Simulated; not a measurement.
# C2H2BCl: Born-Oppenheimer dynamics

Aim: follow C2H2BCl for 50 steps with a Langevin thermostat (1500 K) and see how far bonds stretch and how energy moves between motion and potential.

Program: an electronic-structure code, Gaussian basis. Level of theory: PBE/def2-SVP. These are calculated values, not measurements.

## (1) The geometry

The geometry comes from an earlier relaxation with PBE0-D4 in a triple-zeta def2 set; it is a stationary point.

SMILES `ClB1C=C1`, 6 atoms, charge 0, spin multiplicity 1.

Atoms are counted from 1 here; the program's logs count them from 0.

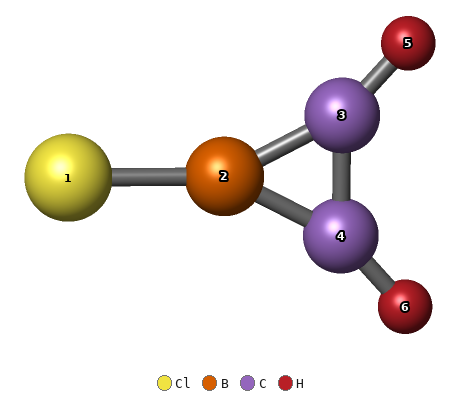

The geometry (chlorine yellow, boron orange, carbon purple, hydrogen red); atoms are numbered from 1 in the order of the file.

## (2) Dynamics

in.yaml reads:

```yaml
crystal:
  periodic: [false, false, false]
  atoms:
    - {symbol: Cl, position_ang: [-1.122416, -0.607792, 2.192845]}
    - {symbol: B, position_ang: [-0.355860, -0.202517, 0.699329]}
    - {symbol: C, position_ang: [0.403070, 0.699683, -0.166306]}
    - {symbol: C, position_ang: [0.036791, -0.495882, -0.678721]}
    - {symbol: H, position_ang: [0.941767, 1.581812, -0.484923]}
    - {symbol: H, position_ang: [0.138748, -1.039304, -1.608323]}
basis:
  gaussian: {orbitals: def2-SVP}
hamiltonian: {xc: {name: PBE}}
md: {timestep: 0.5 fs, n_steps: 50, ensemble: nvt_langevin, temperature: 1500, initial_velocities: maxwell_boltzmann, friction: 0.01, seed: 159}
```

Started as:

```sh
$ dft run in.yaml --threads 2 --pin off --events-out ev --progress --plain --max-ram 4352MiB
```

Standard output:

```text
Functional definition: PBE
  name "PBE"
  cite "Perdew, Burke & Ernzerhof, Phys. Rev. Lett. 77, 3865 (1996) doi:10.1103/PhysRevLett.77.3865"
  parent pbe
  parameter kappa = 0.804
  parameter beta = 0.06672455060314922
  exchange = pbe_x(kappa = kappa, mu = beta*pi^2/3)
  correlation = pbe_c(beta = beta)
781 factors; their error is unknown
mean field evaluation 1: about -15282.6219 eV, gradient 5.1e1 eV
mean field evaluation 2: about -15270.8899 eV, gradient 8.1e1 eV
mean field evaluation 4: about -15289.8564 eV, gradient 5.2e0 eV
mean field evaluation 8: about -15289.9344 eV, gradient 1.4e-2 eV
mean field evaluation 16: about -15289.8961 eV, gradient 7.3e-5 eV
mean field -15289.89608529 eV, -561.8933172707 hartree, gradient 1.6e-5 eV, S^2 0.000000; 0 other end points of the search recorded, 0 dependent functions left out
the calculation of the forces begins
reference -15289.89611136 eV, -561.8933182286 hartree; 18, 18 occupied and 52, 52 virtual orbitals, 781 factors
md step     0: t =     0.00 fs  T =  1250.0 K  F+E_penalty+E_count = -15289.89608529 eV  E_kin = 0.969450 eV  (28 SCF iters)
these checks for a lower state are left out or cut short: starts, cluster_reference, orbital_swaps, neighbouring_geometries, increment
781 factors; their error is unknown
mean field -15289.90111353 eV, -561.8935020549 hartree, gradient 1.1e-5 eV, S^2 0.000000; 0 other end points of the search recorded, 0 dependent functions left out
the calculation of the forces begins
reference -15289.90113964 eV, -561.8935030144 hartree; 18, 18 occupied and 52, 52 virtual orbitals, 781 factors
md step     1: t =     0.50 fs  T =  1177.2 K  F+E_penalty+E_count = -15289.90111353 eV  E_kin = 0.912956 eV  (30 SCF iters)
these checks for a lower state are left out or cut short: starts, cluster_reference, orbital_swaps, neighbouring_geometries, increment
781 factors; their error is unknown
mean field evaluation 32: about -15289.8973 eV, gradient 1.6e-5 eV
mean field -15289.89730776 eV, -561.8933621956 hartree, gradient 1.6e-5 eV, S^2 0.000000; 0 other end points of the search recorded, 0 dependent functions left out
the calculation of the forces begins
reference -15289.89733392 eV, -561.8933631569 hartree; 18, 18 occupied and 52, 52 virtual orbitals, 781 factors
md step     2: t =     1.00 fs  T =  1316.8 K  F+E_penalty+E_count = -15289.89730776 eV  E_kin = 1.021225 eV  (29 SCF iters)
[... from here on, the SCF cycles and remarks between the steps are left out ...]
md step     3: t =     1.50 fs  T =  1322.1 K  F+E_penalty+E_count = -15289.88269216 eV  E_kin = 1.025358 eV  (30 SCF iters)
md step     4: t =     2.00 fs  T =  1268.9 K  F+E_penalty+E_count = -15289.85940133 eV  E_kin = 0.984097 eV  (30 SCF iters)
md step     5: t =     2.50 fs  T =  1256.1 K  F+E_penalty+E_count = -15289.83051311 eV  E_kin = 0.974156 eV  (30 SCF iters)
md step     6: t =     3.00 fs  T =  1319.3 K  F+E_penalty+E_count = -15289.79749175 eV  E_kin = 1.023212 eV  (30 SCF iters)
md step     7: t =     3.50 fs  T =  1261.2 K  F+E_penalty+E_count = -15289.76329917 eV  E_kin = 0.978174 eV  (30 SCF iters)
md step     8: t =     4.00 fs  T =  1298.0 K  F+E_penalty+E_count = -15289.72660880 eV  E_kin = 1.006684 eV  (30 SCF iters)
md step     9: t =     4.50 fs  T =  1211.3 K  F+E_penalty+E_count = -15289.68489598 eV  E_kin = 0.939468 eV  (30 SCF iters)
md step    10: t =     5.00 fs  T =  1104.1 K  F+E_penalty+E_count = -15289.64472893 eV  E_kin = 0.856325 eV  (30 SCF iters)
md step    11: t =     5.50 fs  T =  1021.7 K  F+E_penalty+E_count = -15289.60467768 eV  E_kin = 0.792422 eV  (30 SCF iters)
md step    12: t =     6.00 fs  T =   948.4 K  F+E_penalty+E_count = -15289.56060507 eV  E_kin = 0.735570 eV  (29 SCF iters)
md step    13: t =     6.50 fs  T =   885.4 K  F+E_penalty+E_count = -15289.51668251 eV  E_kin = 0.686668 eV  (29 SCF iters)
md step    14: t =     7.00 fs  T =   818.2 K  F+E_penalty+E_count = -15289.47502728 eV  E_kin = 0.634560 eV  (30 SCF iters)
md step    15: t =     7.50 fs  T =   839.8 K  F+E_penalty+E_count = -15289.43556025 eV  E_kin = 0.651335 eV  (31 SCF iters)
md step    16: t =     8.00 fs  T =   830.9 K  F+E_penalty+E_count = -15289.40102206 eV  E_kin = 0.644429 eV  (31 SCF iters)
md step    17: t =     8.50 fs  T =   792.7 K  F+E_penalty+E_count = -15289.37125626 eV  E_kin = 0.614788 eV  (31 SCF iters)
md step    18: t =     9.00 fs  T =   766.8 K  F+E_penalty+E_count = -15289.34370637 eV  E_kin = 0.594721 eV  (28 SCF iters)
md step    19: t =     9.50 fs  T =   695.6 K  F+E_penalty+E_count = -15289.32007808 eV  E_kin = 0.539484 eV  (31 SCF iters)
md step    20: t =    10.00 fs  T =   680.1 K  F+E_penalty+E_count = -15289.30479134 eV  E_kin = 0.527491 eV  (31 SCF iters)
md step    21: t =    10.50 fs  T =   685.3 K  F+E_penalty+E_count = -15289.29679672 eV  E_kin = 0.531456 eV  (30 SCF iters)
md step    22: t =    11.00 fs  T =   712.3 K  F+E_penalty+E_count = -15289.29553607 eV  E_kin = 0.552430 eV  (31 SCF iters)
md step    23: t =    11.50 fs  T =   670.0 K  F+E_penalty+E_count = -15289.30175611 eV  E_kin = 0.519615 eV  (31 SCF iters)
md step    24: t =    12.00 fs  T =   776.4 K  F+E_penalty+E_count = -15289.31158239 eV  E_kin = 0.602129 eV  (30 SCF iters)
md step    25: t =    12.50 fs  T =   777.2 K  F+E_penalty+E_count = -15289.32632870 eV  E_kin = 0.602757 eV  (32 SCF iters)
md step    26: t =    13.00 fs  T =   862.1 K  F+E_penalty+E_count = -15289.34972560 eV  E_kin = 0.668646 eV  (32 SCF iters)
md step    27: t =    13.50 fs  T =   959.6 K  F+E_penalty+E_count = -15289.38151599 eV  E_kin = 0.744253 eV  (30 SCF iters)
md step    28: t =    14.00 fs  T =  1057.0 K  F+E_penalty+E_count = -15289.41850625 eV  E_kin = 0.819759 eV  (30 SCF iters)
md step    29: t =    14.50 fs  T =  1052.0 K  F+E_penalty+E_count = -15289.45185390 eV  E_kin = 0.815872 eV  (31 SCF iters)
md step    30: t =    15.00 fs  T =  1136.8 K  F+E_penalty+E_count = -15289.47695330 eV  E_kin = 0.881691 eV  (30 SCF iters)
md step    31: t =    15.50 fs  T =  1095.6 K  F+E_penalty+E_count = -15289.49321073 eV  E_kin = 0.849711 eV  (30 SCF iters)
md step    32: t =    16.00 fs  T =  1093.9 K  F+E_penalty+E_count = -15289.50457554 eV  E_kin = 0.848372 eV  (31 SCF iters)
md step    33: t =    16.50 fs  T =  1088.7 K  F+E_penalty+E_count = -15289.51352121 eV  E_kin = 0.844326 eV  (31 SCF iters)
md step    34: t =    17.00 fs  T =  1038.5 K  F+E_penalty+E_count = -15289.52098591 eV  E_kin = 0.805443 eV  (31 SCF iters)
md step    35: t =    17.50 fs  T =   995.3 K  F+E_penalty+E_count = -15289.52833863 eV  E_kin = 0.771894 eV  (31 SCF iters)
md step    36: t =    18.00 fs  T =   967.6 K  F+E_penalty+E_count = -15289.53330486 eV  E_kin = 0.750464 eV  (31 SCF iters)
md step    37: t =    18.50 fs  T =  1093.3 K  F+E_penalty+E_count = -15289.53724779 eV  E_kin = 0.847890 eV  (28 SCF iters)
md step    38: t =    19.00 fs  T =  1100.0 K  F+E_penalty+E_count = -15289.53846914 eV  E_kin = 0.853096 eV  (30 SCF iters)
md step    39: t =    19.50 fs  T =  1177.4 K  F+E_penalty+E_count = -15289.53736553 eV  E_kin = 0.913158 eV  (30 SCF iters)
md step    40: t =    20.00 fs  T =  1157.6 K  F+E_penalty+E_count = -15289.53389945 eV  E_kin = 0.897796 eV  (30 SCF iters)
md step    41: t =    20.50 fs  T =  1115.4 K  F+E_penalty+E_count = -15289.52782782 eV  E_kin = 0.865084 eV  (30 SCF iters)
md step    42: t =    21.00 fs  T =  1117.0 K  F+E_penalty+E_count = -15289.51909138 eV  E_kin = 0.866280 eV  (30 SCF iters)
md step    43: t =    21.50 fs  T =  1138.6 K  F+E_penalty+E_count = -15289.50293895 eV  E_kin = 0.883039 eV  (30 SCF iters)
md step    44: t =    22.00 fs  T =  1084.9 K  F+E_penalty+E_count = -15289.47621310 eV  E_kin = 0.841382 eV  (30 SCF iters)
md step    45: t =    22.50 fs  T =  1055.7 K  F+E_penalty+E_count = -15289.43964529 eV  E_kin = 0.818729 eV  (30 SCF iters)
md step    46: t =    23.00 fs  T =   931.7 K  F+E_penalty+E_count = -15289.39915437 eV  E_kin = 0.722616 eV  (30 SCF iters)
md step    47: t =    23.50 fs  T =   828.8 K  F+E_penalty+E_count = -15289.36546080 eV  E_kin = 0.642755 eV  (29 SCF iters)
md step    48: t =    24.00 fs  T =   874.8 K  F+E_penalty+E_count = -15289.34130756 eV  E_kin = 0.678485 eV  (30 SCF iters)
md step    49: t =    24.50 fs  T =   779.9 K  F+E_penalty+E_count = -15289.32284351 eV  E_kin = 0.604836 eV  (31 SCF iters)
these checks for a lower state are left out or cut short: starts, cluster_reference, orbital_swaps, neighbouring_geometries, increment
781 factors; their error is unknown
mean field -15289.30564809 eV, -561.8716191038 hartree, gradient 1.4e-5 eV, S^2 0.000000; 0 other end points of the search recorded, 0 dependent functions left out
the calculation of the forces begins
reference -15289.30567471 eV, -561.8716200820 hartree; 18, 18 occupied and 52, 52 virtual orbitals, 781 factors
781 factors; their error is unknown
mean field evaluation 416: about -15289.3455 eV, gradient 5.7e-1 eV
mean field -15289.30564809 eV, -561.8716191038 hartree, gradient 1.9e-5 eV, S^2 0.000000; 1 other end points of the search recorded, 0 dependent functions left out
the calculation of the forces begins
reference -15289.30567471 eV, -561.8716200820 hartree; 18, 18 occupied and 52, 52 virtual orbitals, 781 factors
md step    50: t =    25.00 fs  T =   737.5 K  F+E_penalty+E_count = -15289.30564809 eV  E_kin = 0.571996 eV  (27 SCF iters)
Total energy: -15289.30567471 eV, -561.8716200820 hartree
Atom 0 at    -1.098677    -0.900570     2.179883 Å, force    -0.000379     0.982237    -0.288452 eV/Å
Atom 1 at    -0.549199    -0.010828     0.734883 Å, force     0.824025    -0.015935     1.382160 eV/Å
Atom 2 at     0.345984     0.838889    -0.183040 Å, force    -0.799223    -0.815733     0.225766 eV/Å
Atom 3 at    -0.148986    -0.354031    -0.598016 Å, force    -1.048828    -1.481889    -1.080057 eV/Å
Atom 4 at     0.986462     1.499399    -0.762518 Å, force     0.412408     0.876376     0.299458 eV/Å
Atom 5 at    -0.306075    -1.171955    -1.317934 Å, force     0.611998     0.454944    -0.538876 eV/Å
Dipole moment:     0.102037     0.038014    -0.350790 e Å
```

Wall time 41 s (2 threads of Arm Neoverse V1, shared host).

## (3) Frames and traces

One row in 4; energies are counted from the first frame:

```
time (fs)  T (K)  potential (meV)  B2–C4 (Å)
      0.0   1250              0.0      1.463
      2.0   1269             36.7      1.474
      4.0   1298            169.5      1.494
      6.0    948            335.5      1.514
      8.0    831            495.1      1.529
     10.0    680            591.3      1.543
     12.0    776            584.5      1.555
     14.0   1057            477.6      1.555
     16.0   1094            391.5      1.537
     18.0    968            362.8      1.510
     20.0   1158            362.2      1.480
     22.0   1085            419.9      1.455
     24.0    875            554.8      1.435
```

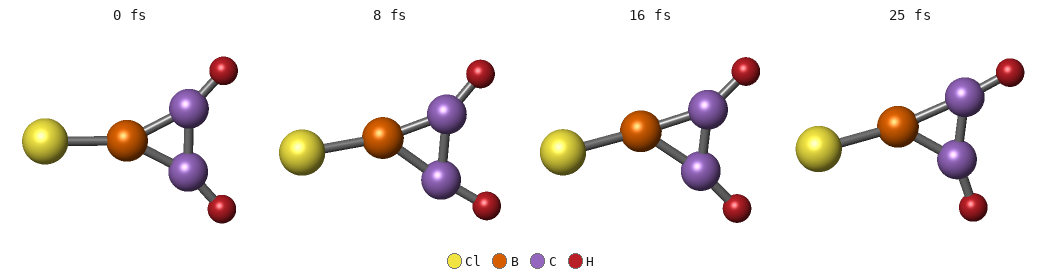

Four frames; sticks are those of the first frame.

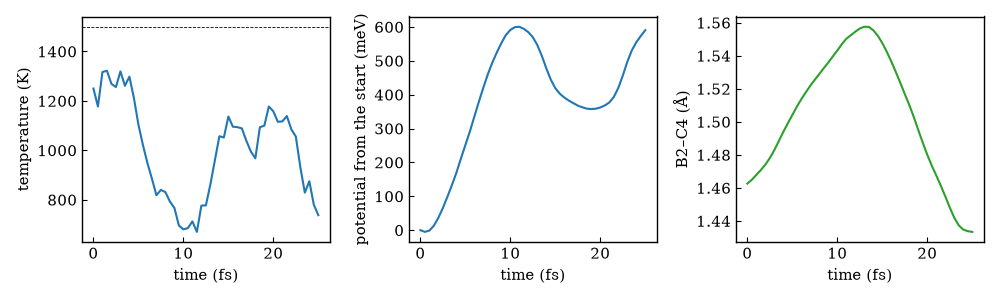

Temperature (the set value dashed), potential energy and the bond that swings most.

Positions (Å) and forces (eV/Å) at 25.0 fs:

```xyz
6

Cl   -1.099   -0.901    2.180    0.000    0.982   -0.288
B    -0.549   -0.011    0.735    0.824   -0.016    1.382
C     0.346    0.839   -0.183   -0.799   -0.816    0.226
C    -0.149   -0.354   -0.598   -1.049   -1.482   -1.080
H     0.986    1.499   -0.763    0.412    0.876    0.299
H    -0.306   -1.172   -1.318    0.612    0.455   -0.539
```

## (4) Results

| quantity | value |
| --- | --- |
| length | 50 steps of 0.5 fs |
| temperature, first and last frame | 1250, 738 K |
| temperature, second half | mean 1012 K, from 738 to 1177 K |
| swing of the potential | 606 meV |
| range of B2–C4 | 1.433 to 1.558 Å |

In words: The temperature starts at 1250 K and ranges from 670 to 1322 K; in so small a system it swings widely. The first value differs from the one set because the log counts other degrees of freedom than the draw of velocities did. B2–C4 swings as far as any bond, by 0.12 Å; no bond breaks. A run of 25 fs gives no averages.
